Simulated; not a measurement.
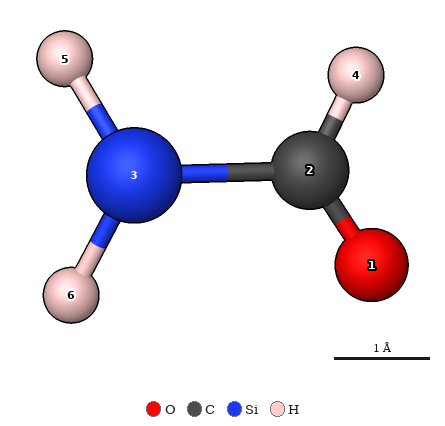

Fig. 1: The structure as given in the input (ball-and-stick view, seen on its broad side; atoms are numbered from 1 in the order of the input).

# Single-point calculation of CH3OSi

- system: CH3OSi, multiplicity 2, SMILES O=C[SiH2]
- method: UKS PBE-D4/def2-TZVPP

The geometry is a minimum found at another level. The geometry comes from this level: PBE0-D4/def2-TZVP.

Input:
```yaml
crystal:
  periodic: [false, false, false]
  atoms:
    - {symbol: O, position_ang: [-0.488295, -1.585657, 0.924583]}
    - {symbol: C, position_ang: [-0.215511, -0.941744, -0.060374]}
    - {symbol: Si, position_ang: [0.539844, 0.793715, 0.027867]}
    - {symbol: H, position_ang: [-0.376003, -1.373284, -1.075021]}
    - {symbol: H, position_ang: [0.211914, 1.640295, -1.149266]}
    - {symbol: H, position_ang: [0.328050, 1.466684, 1.332201]}
basis:
  gaussian: {orbitals: def2-TZVPP}
magnetization: {spin_polarized: true, initial_magnetization: 1}
hamiltonian: {xc: pbe, dispersion: d4}
```

Machine: 2 threads of Arm Neoverse V1, 23 GiB of memory available, shared host.

Command:
```bash
dft run in.yaml --threads 2 --pin off --events-out ev --progress --plain --max-ram 4352MiB
```

The program's output:
```
Functional definition: PBE
  name "PBE"
  cite "Perdew, Burke & Ernzerhof, Phys. Rev. Lett. 77, 3865 (1996) doi:10.1103/PhysRevLett.77.3865"
  parent pbe
  parameter kappa = 0.804
  parameter beta = 0.06672455060314922
  exchange = pbe_x(kappa = kappa, mu = beta*pi^2/3)
  correlation = pbe_c(beta = beta)
796 factors; their error is unknown
mean field evaluation 1: about -10991.4044 eV, gradient 4.7e1 eV
mean field evaluation 2: about -10770.3914 eV, gradient 1.8e2 eV
mean field evaluation 4: about -10998.8677 eV, gradient 3.0e1 eV
mean field evaluation 8: about -11002.2779 eV, gradient 1.3e-1 eV
mean field evaluation 16: about -11002.2562 eV, gradient 6.8e-4 eV
mean field -11002.25623537 eV, -404.3254590526 hartree, gradient 8.8e-5 eV, S^2 0.759392; 1 other end points of the search recorded, 0 dependent functions left out
reference -11002.25627298 eV, -404.3254604347 hartree; 16, 15 occupied and 130, 131 virtual orbitals, 796 factors
Total energy: -11002.35089122 eV, -404.3289375911 hartree
```

Summary:

- outcome: converged
- total energy: −11002.3509 eV
- mean-field energy: −11002.2563 eV
- dispersion energy: −0.0946 eV
- ⟨S²⟩: 0.759
- SCF solution under orbital rotations: stable
- wall time: 2.2 s (CPU time 4.2 s)
- peak memory: 0.16 GiB
